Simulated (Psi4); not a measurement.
**BHLYP/def2-TZVP (core potential) run of PbO (SMILES [O][Pb])**

Aim: the vertical singlet–triplet gap of PbO at BHLYP/def2-TZVP (core potential), from 2 runs. 

The results are computed with Psi4 1.11.

5 further runs of the same task are left out: 4 that didn't finish, 1 set aside as unsound or not needed.

**Experimental background.**

The most precise values concern the v = 5 level of the excited C′ state of ²⁰⁸PbO. Double-resonance laser spectroscopy of the a–C′ band, on isotopically enriched vapour at 973 K, gives a rotational constant B₅ = 0.2395 ± 0.0003 cm⁻¹ [1]. Vibrational averaging puts B₅ below the equilibrium constant of C′. The vibrational energy is G(5) = 2625.1 ± 0.1 cm⁻¹, taking Te = 24947 cm⁻¹ from earlier work [1]; a revised Te would shift G(5) equally in the opposite sense.

Four other states were seen in emission to the ground state X from flames of lead vapour and ozone at 500–600 K [2]. The a–X (0,0) band lies at 15912 cm⁻¹ from a fit to band heads, and the B–X (0,0) head was observed at 22178 cm⁻¹ [2]. The terms linear in v′ are 478.4 cm⁻¹ for a and 502.0 cm⁻¹ for B, with quadratic terms of −2.5 and −3.8 cm⁻¹ [2]. The authors regard earlier literature constants for a, A and B as better determined than their own [2]. Minimum-to-minimum energies lie above the (0,0) positions by roughly 0.01–0.02 eV, since X has the larger zero-point energy.

For A, the part of the emission that follows laser excitation of the ozone gives a (0,0) head at 19708 cm⁻¹ and a linear term of 441.9 cm⁻¹, under a tentative assignment [2]. Individual heads depart from the A and b fits by up to several tens of cm⁻¹ [2].

The b state has a linear term of 441.0 cm⁻¹ and a head at 16297 cm⁻¹ assigned as (0,0) [2]. This assignment is tentative: the numbering rests on band positions without isotope shifts and could be off by a whole vibrational quantum.

Sources

[1] "Preparation and detection of states with simultaneous spin alignment and molecular orientation in PbO" (2008, arXiv:0807.4851)
[2] "A Study of the Chemiluminescence of the Pb + O3 Reactions" (1976, doi:10.6028/jres.080A.018)

This is context; the session makes no direct comparison.

### Step 1. The system as given

The species is PbO (2 atoms), meant as a singlet with charge 0. SMILES: `[O][Pb]`. Geometry: the measured bond length.

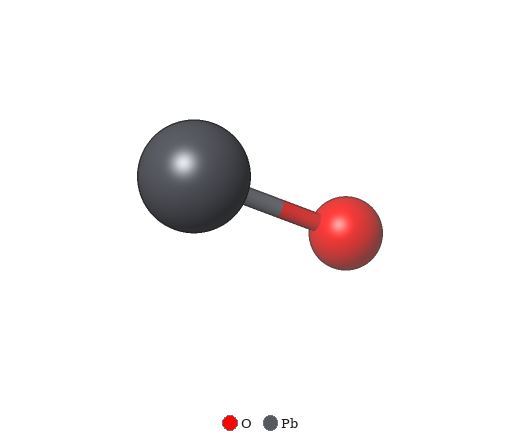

The structure, seen from a chosen angle (oxygen red, lead dark grey).

### Step 2. The energy at BHLYP/def2-TZVP (core potential)

Input file job.in:

```
memory 1600 MB

molecule {
  0 1
  O      0.000000     0.000000     0.000000
  Pb     0.000000     0.000000     1.921813
  units angstrom
  symmetry c1
  no_reorient
  no_com
}

set reference rks
set puream true
set e_convergence 1e-09
set d_convergence 1e-08
set scf_type pk
set dft_radial_points 99
set dft_spherical_points 590

energy('bhhlyp/def2-TZVP')
```

Started as:

```bash
$ psi4 -n 1 job.in job.out
```

job.out:

```text
[...]
    !!!  WARNING: ECP capability is in beta. Please check occupations closely.  !!!
[...]
  Running in c1 symmetry.
[...]
  Nuclear repulsion =   48.462149583710797
[...]
  Multiplicity = 1
[...]
  Nalpha       = 15
  Nbeta        = 15
[...]
    Number of basis functions: 81
[...]
 WARNING: Atomic UHF is not converging! Try casting from a smaller basis or call Rob at CCMST.
   -------------------------
[...]
   @RKS iter   1:  -267.47635746261301   -1.34239e+00   1.25178e-02 ADIIS/DIIS
[...]
   @RKS iter  14:  -267.93915709372055   -3.52429e-12   4.89986e-09 DIIS
[...]
    Orbital Energies [Eh]
    ---------------------
    Doubly Occupied:
       1A    -19.623633     2A     -5.781113     3A     -3.561708
       4A     -3.561708     5A     -3.548015     6A     -1.034147
       7A     -0.964394     8A     -0.964394     9A     -0.952326
      10A     -0.952326    11A     -0.891689    12A     -0.527625
      13A     -0.311491    14A     -0.311491    15A     -0.308681
[...]
  @RKS Final Energy:  -267.93915709372055
   => Energetics <=
    Nuclear Repulsion Energy =             48.4621495837107972
    One-Electron Energy =                -537.0633777201254588
    Two-Electron Energy =                 233.5229698199474910
    DFT Exchange-Correlation Energy =     -12.8608987772533840
    Empirical Dispersion Energy =           0.0000000000000000
    VV10 Nonlocal Energy =                  0.0000000000000000
    Total Energy =                       -267.9391570937205529
[...]
 Multipole Moments:
 ------------------------------------------------------------------------------------
     Multipole            Electronic (a.u.)      Nuclear  (a.u.)        Total (a.u.)
 ------------------------------------------------------------------------------------
 L = 1.  Multiply by 2.5417464519 to convert [e a0] to [Debye]
 Dipole X            :         -0.0000000            0.0000000           -0.0000000
 Dipole Y            :          0.0000000            0.0000000            0.0000000
 Dipole Z            :        -77.8267635           79.8974052            2.0706417
 Magnitude           :                                                    2.0706417
[...]
```

Run time: 13 s. Hardware: 1 thread of Intel Xeon at 2.50GHz (Skylake/Cascade Lake), shared host; peak memory 0.52 GiB.

### Step 3. The triplet: energy and gradient at UBHLYP/def2-TZVP (core potential)

Input file input.json:

```json
{
 "schema_name": "qcschema_input",
 "schema_version": 1,
 "molecule": {
  "schema_name": "qcschema_molecule",
  "schema_version": 2,
  "symbols": ["O", "Pb"],
  "geometry": [0.0, 0.0, 0.0, 0.0, 0.0, 3.63170023],
  "molecular_charge": 0,
  "molecular_multiplicity": 3,
  "fix_symmetry": "c1"
 },
 "driver": "gradient",
 "model": {
  "method": "bhhlyp",
  "basis": "def2-TZVP"
 },
 "keywords": {
  "reference": "uks",
  "puream": true,
  "e_convergence": 1e-09,
  "d_convergence": 1e-08,
  "scf_type": "pk",
  "dft_radial_points": 99,
  "dft_spherical_points": 590,
  "maxiter": 100,
  "scf_properties": ["DIPOLE", "WIBERG_LOWDIN_INDICES", "MAYER_INDICES"]
 }
}
```

Started as:

```bash
$ psi4 --qcschema input.json -n 1 --memory 1600MB
```

stdout:

```text
[...]
    !!!  WARNING: ECP capability is in beta. Please check occupations closely.  !!!
[...]
  Running in c1 symmetry.
[...]
  Nuclear repulsion =   48.462149641684498
[...]
  Multiplicity = 3
[...]
  Nalpha       = 16
  Nbeta        = 14
[...]
    Number of basis functions: 81
[...]
 WARNING: Atomic UHF is not converging! Try casting from a smaller basis or call Rob at CCMST.
   -------------------------
[...]
   @UKS iter   1:  -267.53565526130689   -1.33501e+00   9.95517e-03 DIIS/ADIIS
[...]
   @UKS iter  24:  -267.85670934425735    0.00000e+00   4.81567e-09 DIIS
[...]
   @S^2 Observed:                2.014554582E+00
[...]
    Orbital Energies [Eh]
    ---------------------
    Alpha Occupied:
       1A    -19.691960     2A     -5.787650     3A     -3.566988
       4A     -3.564865     5A     -3.558423     6A     -1.113984
       7A     -0.968811     8A     -0.962033     9A     -0.961237
      10A     -0.959566    11A     -0.935187    12A     -0.584297
      13A     -0.411412    14A     -0.404709    15A     -0.390739
      16A     -0.189751
    Alpha Virtual:
      17A     -0.069518    18A      0.015361    19A      0.118845
      20A      0.122278    21A      0.159924    22A      0.203269
      23A      0.204418    24A      0.226974    25A      0.248183
[...]
  @UKS Final Energy:  -267.85670934425735
   => Energetics <=
    Nuclear Repulsion Energy =             48.4621496416844977
    One-Electron Energy =                -536.3387125972506055
    Two-Electron Energy =                 232.8773733630835352
    DFT Exchange-Correlation Energy =     -12.8575197517748130
    Empirical Dispersion Energy =           0.0000000000000000
    VV10 Nonlocal Energy =                  0.0000000000000000
    Total Energy =                       -267.8567093442573537
[...]
 Multipole Moments:
 ------------------------------------------------------------------------------------
     Multipole            Electronic (a.u.)      Nuclear  (a.u.)        Total (a.u.)
 ------------------------------------------------------------------------------------
 L = 1.  Multiply by 2.5417464519 to convert [e a0] to [Debye]
 Dipole X            :         -0.0000007            0.0000000           -0.0000007
 Dipole Y            :          0.0000001            0.0000000            0.0000001
 Dipole Z            :         22.5547445          -21.2728729            1.2818716
 Magnitude           :                                                    1.2818716
[...]
  -Total Gradient:
     Atom            X                  Y                   Z
    ------   -----------------  -----------------  -----------------
       1        0.000000000518    -0.000000003904     0.053267666079
       2       -0.000000000516     0.000000003905    -0.053263709261
[...]
```

The result, in JSON:

```text
{
 "driver": "gradient",
 "model": {
  "method": "bhhlyp",
  "basis": "def2-TZVP"
 },
 "success": true,
 "return_result": [5.176831539659025e-10, -3.90433273802492e-09, 0.05326766607922989, -5.160965126876863e-10, 3.904594790968479e-09, -0.05326370926062002],
 "properties": {
  "calcinfo_nbasis": 81,
  "calcinfo_nmo": 81,
  "calcinfo_nalpha": 16,
  "calcinfo_nbeta": 14,
  "calcinfo_natom": 2,
  "nuclear_repulsion_energy": 48.4621496416845,
  "return_energy": -267.85670934425735,
  "return_gradient": [5.176831539659025e-10, -3.90433273802492e-09, 0.05326766607922989, -5.160965126876863e-10, 3.904594790968479e-09, -0.05326370926062002],
  "scf_one_electron_energy": -536.3387125972506,
  "scf_two_electron_energy": 232.87737336308354,
  "scf_xc_energy": -12.857519751774813,
  "scf_dipole_moment": [-7.001444311544423e-07, 1.254203436510482e-07, 1.281871581103065],
  "scf_total_energy": -267.85670934425735,
  "scf_total_gradient": [5.176831539659025e-10, -3.90433273802492e-09, 0.05326766607922989, -5.160965126876863e-10, 3.904594790968479e-09, -0.05326370926062002],
  "scf_iterations": 24
 }
}
```

Wall time 41 s (1 thread of Intel Xeon at 2.50GHz (Skylake/Cascade Lake), shared host); peak memory 0.52 GiB.

### Step 4. Outcome

Level: BHLYP/def2-TZVP (core potential).

| quantity | value |
| --- | --- |
| singlet: total energy | -267.93916 Eh |
| singlet: dipole moment | 5.26 D |
| singlet: HOMO energy | -8.40 eV |
| singlet: LUMO energy | -1.58 eV |
| singlet: HOMO–LUMO gap | 6.82 eV |
| triplet: total energy | -267.85671 Eh |
| triplet: dipole moment | 3.26 D |
| triplet: HOMO energy (highest over α and β) | -5.16 eV |
| triplet: LUMO energy (lowest over α and β) | -3.22 eV |
| triplet: ⟨S²⟩ | 2.015 |
| triplet: largest force on an atom | 2.739 eV/Å |
| vertical energy of the triplet above the singlet | 2.244 eV |

At this shape the triplet lies 2.24 eV (52 kcal/mol) above the singlet.
